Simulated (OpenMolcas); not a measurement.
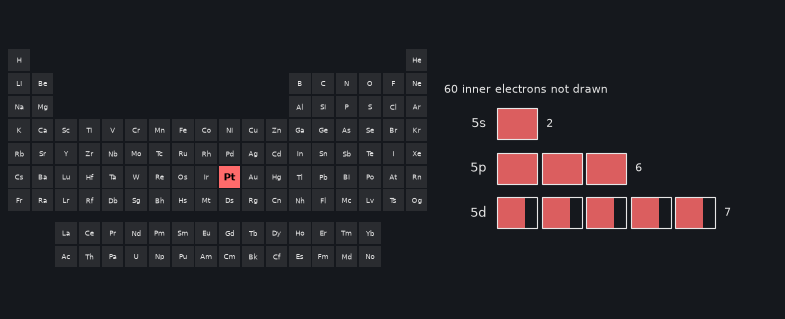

Left, the place of platinum in the periodic table; right, the outer shells of the leading configuration of the lowest level: a box for each of the 2l + 1 orbitals, shaded by the share of the shell that is filled, with the electron count at the right.

# Pt³⁺: multiconfigurational calculation (part 1 of 2)

Pt³⁺. Computed at this level: state-averaged CASSCF, active space 7 electrons in the shells 5d 6d, basis ANO-RCC-VTZP, DKH2 scalar Hamiltonian, spin-orbit coupling by RASSI with atomic mean-field integrals (OpenMolcas).

Input file:
```
&GATEWAY
Coord
1

Pt 0.0 0.0 0.0
Basis=ANO-RCC-VTZP
Group=XYZ
NoMove
AngMom=0.0 0.0 0.0
AMFI
&SEWARD
&RASSCF
FileOrb=start.orb
Symmetry=1
Spin=4
nActEl=7 0 0
Inactive=15 19
Ras2=5 0
CIRoot=10 10 1
SDav=10
CIMx=300
Iter=120 100
PrWF=0.3
OrbListing=Nothing
MaxOrb=0
Atom
>>> COPY $Project.JobIph JOBPRE
&RASSCF
FileOrb=start.orb
Symmetry=1
Spin=4
nActEl=7 0 0
Inactive=15 19
Ras2=10 0
CIRoot=10 10 1
SDav=500
CIMx=300
Iter=120 100
PrWF=0.3
OrbListing=Nothing
MaxOrb=0
Atom
>>> COPY $Project.JobIph JOB001
&RASSCF
FileOrb=start.orb
Symmetry=1
Spin=2
nActEl=7 0 0
Inactive=15 19
Ras2=10 0
CIRoot=40 40 1
SDav=500
CIMx=300
Iter=120 100
PrWF=0.3
OrbListing=Nothing
MaxOrb=0
Atom
>>> COPY $Project.JobIph JOB002
&RASSI
NrOfJobIphs=2 10 40
1 2 3 4 5 6 7 8 9 10
1 2 3 4 5 6 7 8 9 10 11 12 13 14 15 16 17 18 19 20 21 22 23 24 25 26 27
28 29 30 31 32 33 34 35 36 37 38 39 40
IphNames
JOB001
JOB002
EJob
SpinOrbit
DIPRint=1.0
SOCoupling=1000.0
Subsets=2
MEES
Property=10
'ANGMOM' 1 'ANGMOM' 2 'ANGMOM' 3 'MLTPL  1' 1 'MLTPL  1' 2 'MLTPL  1' 3
'AMFI' 1 'AMFI' 2 'AMFI' 3 'MLTPL  2' 6
SOProperty=3
'ANGMOM' 1 'ANGMOM' 2 'ANGMOM' 3
```

The file start.orb holds starting orbitals from an earlier step. A driver script formed the levels outside the program, from RASSI's spin-orbit matrix and the active-space energies, averaged over the components of each term or state.

Hardware: 1 CPU thread, shared host.

Output (extracts):
```
--- SEWARD ---
Basis set label: PT.ANO-RCC...8S7P5D3F1G.

      Electronic valence basis set:
      ------------------
      Associated Effective Charge  78.000000 au
      Associated Actual Charge     78.000000 au
      Nuclear Model: Point charge

      Shell  nPrim  nBasis  Cartesian Spherical Contaminant
         s      24       8        X
         p      21       7        X
         d      15       5                 X
         f      11       3                 X
         g       4       1                 X
                  Relativistic Douglas-Kroll-Hess integrals:
                    - DKH order of Hamiltonian: 2
                    - DKH order of Properties : 0
                  Atomic mean-field integrals
--- RASSCF ---
Wave function specifications:
      -----------------------------

      Number of closed shell electrons          68
      Number of electrons in active shells       7
      Max number of holes in RAS1 space          0
      Max nr of electrons in RAS3 space          0
      Number of inactive orbitals               34
      Number of active orbitals                 10
      Number of secondary orbitals              40
      Spin quantum number                      1.5
      State symmetry                             1
Orbital specifications:
      -----------------------

      Symmetry species                           1   2
                                                ag  au
      Frozen orbitals                            0   0
      Inactive orbitals                         15  19
      Active orbitals                           10   0
      RAS1 orbitals                              0   0
      RAS2 orbitals                             10   0
      RAS3 orbitals                              0   0
      Secondary orbitals                        17  23
      Deleted orbitals                           0   0
      Number of basis functions                 42  42
      Number of CSFs                          9240
      Number of root(s) required                10
      Iter CI   SX   CI       RASSCF       Energy    max ROT     max BLB   max BLB  Level Ln srch  Step   QN
          iter iter root      energy       change     param      element    value   shift minimum  type update
 Nr of preliminary CI iterations:   4
      Total energies have been shifted. Add               -18000.00 au
        1   1    7    0  -393.95800168    0.00E+00  -2.94E-01*  18  31 1 -9.61E-03*  0.00   0.00    SX    NO
        2   3    7    0  -393.96413488   -6.13E-03*  9.88E-02   14  30 2 -2.90E-03*  0.00   0.00    SX    NO
        3   3    7    0  -393.96476041   -6.26E-04*  2.94E-02   14  37 2 -2.15E-03*  0.00   0.00    SX    NO
        4   3    6    0  -393.96482190   -6.15E-05*  8.60E-03   14  37 2  1.22E-03*  0.00   0.00    SX    NO
        5   3    5    0  -393.96483023   -8.33E-06*  4.53E-03   14  37 2 -7.37E-04*  0.00   1.02    QN   YES
        6   3    6    0  -393.96483135   -1.12E-06* -1.58E-04   19  23 2  2.02E-04*  0.00   0.88    QN   YES
        7   3    5    0  -393.96483140   -5.05E-08* -7.36E-05   19  23 2  7.06E-05   0.00   1.22    QN   YES
        8   2    4    0  -393.96483141   -7.00E-09   2.64E-06   19  23 2 -6.00E-06   0.00   0.96    QN   YES
      Convergence after  8 iterations
        9   1    4    0  -393.96483141    4.00E-11   2.64E-06   19  23 2  7.13E-06   0.00   0.96    QN   YES
      Natural orbitals and occupation numbers for root  1
      sym 1:   1.051622   1.943759   1.943760   0.998682   1.051621   0.001466   0.003130   0.003130   0.001365   0.001466
      Natural orbitals and occupation numbers for root  2
      sym 1:   1.048941   0.998692   1.946432   1.048948   1.946431   0.001466   0.001359   0.003134   0.001462   0.003134
      Natural orbitals and occupation numbers for root  3
      sym 1:   1.000273   1.995114   1.000272   0.998687   1.995114   0.001367   0.003222   0.001366   0.001362   0.003222
::    RASSCF root number  1 Total energy: -18393.98304993
::    RASSCF root number  2 Total energy: -18393.98304993
::    RASSCF root number  3 Total energy: -18393.98304993
::    RASSCF root number  4 Total energy: -18393.98304993
::    RASSCF root number  5 Total energy: -18393.98304993
::    RASSCF root number  6 Total energy: -18393.98304993
::    RASSCF root number  7 Total energy: -18393.98304993
::    RASSCF root number  8 Total energy: -18393.92232152
::    RASSCF root number  9 Total energy: -18393.92232152
::    RASSCF root number 10 Total energy: -18393.92232152
--- RASSCF ---
Wave function specifications:
      -----------------------------

      Number of closed shell electrons          68
      Number of electrons in active shells       7
      Max number of holes in RAS1 space          0
      Max nr of electrons in RAS3 space          0
      Number of inactive orbitals               34
      Number of active orbitals                 10
      Number of secondary orbitals              40
      Spin quantum number                      0.5
      State symmetry                             1
Orbital specifications:
      -----------------------

      Symmetry species                           1   2
                                                ag  au
      Frozen orbitals                            0   0
      Inactive orbitals                         15  19
      Active orbitals                           10   0
      RAS1 orbitals                              0   0
      RAS2 orbitals                             10   0
      RAS3 orbitals                              0   0
      Secondary orbitals                        17  23
      Deleted orbitals                           0   0
      Number of basis functions                 42  42
      Number of CSFs                         13860
      Number of root(s) required                40
      Iter CI   SX   CI       RASSCF       Energy    max ROT     max BLB   max BLB  Level Ln srch  Step   QN
          iter iter root      energy       change     param      element    value   shift minimum  type update
 Nr of preliminary CI iterations:   4
      Total energies have been shifted. Add               -18000.00 au
        1   1    7    0  -393.87029939    0.00E+00   5.09E-03   17  30 1 -4.97E-03*  0.00   0.00    SX    NO
        2   1    6    0  -393.87038750   -8.81E-05*  2.12E-03   14  22 1  1.24E-03*  0.00   0.00    SX    NO
        3   2    6    0  -393.87040328   -1.58E-05*  6.94E-04   14  22 1 -1.12E-03*  0.00   0.00    SX    NO
        4   4    6    0  -393.87041044   -7.16E-06*  8.51E-04   19  23 2 -5.56E-04*  0.00   0.00    SX    NO
        5   3    6    0  -393.87041127   -8.27E-07* -7.18E-04   19  23 2 -2.73E-04*  0.00   1.22    QN   YES
        6   4    6    0  -393.87041138   -1.14E-07* -1.35E-04   19  23 2  2.34E-04*  0.00   0.72    QN   YES
        7   3    5    0  -393.87041141   -2.72E-08* -4.10E-05   19  23 2 -8.72E-05   0.00   0.65    QN   YES
        8   2    4    0  -393.87041141   -4.28E-09  -4.65E-07   19  23 2  6.74E-06   0.00   0.87    QN   YES
      Convergence after  8 iterations
        9   1    4    0  -393.87041141   -1.46E-11  -4.65E-07   19  23 2 -4.00E-06   0.00   0.87    QN   YES
      Natural orbitals and occupation numbers for root  1
      sym 1:   1.375288   1.476544   1.318383   1.293465   1.525437   0.002074   0.002286   0.002362   0.002131   0.002032
      Natural orbitals and occupation numbers for root  2
      sym 1:   1.525894   1.484329   1.315611   1.298069   1.365214   0.002116   0.002302   0.002364   0.002044   0.002056
      Natural orbitals and occupation numbers for root  3
      sym 1:   1.305441   1.486683   1.508463   1.354689   1.333840   0.002092   0.002285   0.002067   0.002323   0.002117
::    RASSCF root number  1 Total energy: -18393.91612178
::    RASSCF root number  2 Total energy: -18393.91612178
::    RASSCF root number  3 Total energy: -18393.91612178
::    RASSCF root number  4 Total energy: -18393.91612178
::    RASSCF root number  5 Total energy: -18393.91612178
::    RASSCF root number  6 Total energy: -18393.91612178
::    RASSCF root number  7 Total energy: -18393.91612178
::    RASSCF root number  8 Total energy: -18393.91612178
::    RASSCF root number  9 Total energy: -18393.91612178
::    RASSCF root number 10 Total energy: -18393.89599994
::    RASSCF root number 11 Total energy: -18393.89599994
::    RASSCF root number 12 Total energy: -18393.89599994
::    RASSCF root number 13 Total energy: -18393.89599994
::    RASSCF root number 14 Total energy: -18393.89599994
::    RASSCF root number 15 Total energy: -18393.89599994
::    RASSCF root number 16 Total energy: -18393.89599994
::    RASSCF root number 17 Total energy: -18393.89599994
::    RASSCF root number 18 Total energy: -18393.89599994
::    RASSCF root number 19 Total energy: -18393.89599994
::    RASSCF root number 20 Total energy: -18393.89599994
::    RASSCF root number 21 Total energy: -18393.89572186
::    RASSCF root number 22 Total energy: -18393.89572186
::    RASSCF root number 23 Total energy: -18393.89572186
::    RASSCF root number 24 Total energy: -18393.88750131
::    RASSCF root number 25 Total energy: -18393.88750131
::    RASSCF root number 26 Total energy: -18393.88750131
::    RASSCF root number 27 Total energy: -18393.88750131
::    RASSCF root number 28 Total energy: -18393.88750131
::    RASSCF root number 29 Total energy: -18393.83507491
::    RASSCF root number 30 Total energy: -18393.83507491
```

(Continued in part 2.) Outcome of the run: converged.

Time and hardware: the OpenMolcas run behind this took 81 s of wall time on one thread (processor not recorded).
